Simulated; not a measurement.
# Density of states of SrBi₂O₄ monolayer

SrBi₂O₄ monolayer; a = 4.225 Å and b = 5.620 Å in the plane. Calculated with the LDA functional (a plane-wave cutoff of 420 eV and 6 × 6 × 1 k-points). The curves are smoothed (Gaussian, σ = 0.14 eV). Zero is the top of the valence band. Much of the empty weight without a curve is what the projection leaves unassigned; part of that should be Sr 4d, which it lacks.

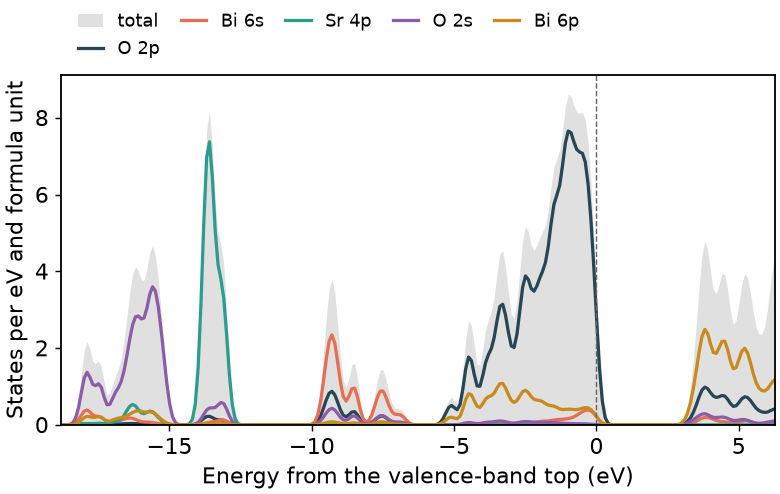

## Read from the plot

1. Which shell gives the states between −18.2 and −15.0 eV, and how many electrons per formula unit do they hold?
2. Where in the plot is the highest peak of filled states, and what makes it?
3. What are the highest filled states made of?

## Answers

1. Mostly O 2s (71 %); 8 electrons.
2. Near −1.0 eV; mostly O 2p (89 %).
3. Mostly O 2p (87 %), counted over the uppermost 1 eV.

LDA as a rule gives too small a gap. Spin–orbit coupling is left out. It splits the 6p states of Bi by over 1 eV, which narrows such gaps, often by several tenths of an eV.

Run time: 44 s on 4 threads of Arm Neoverse V1, shared host (SCF, states at listed k-points and DOS, LDA, SrBi2O4, 14 atoms, k-mesh 6×6×1, cutoff 420 eV).
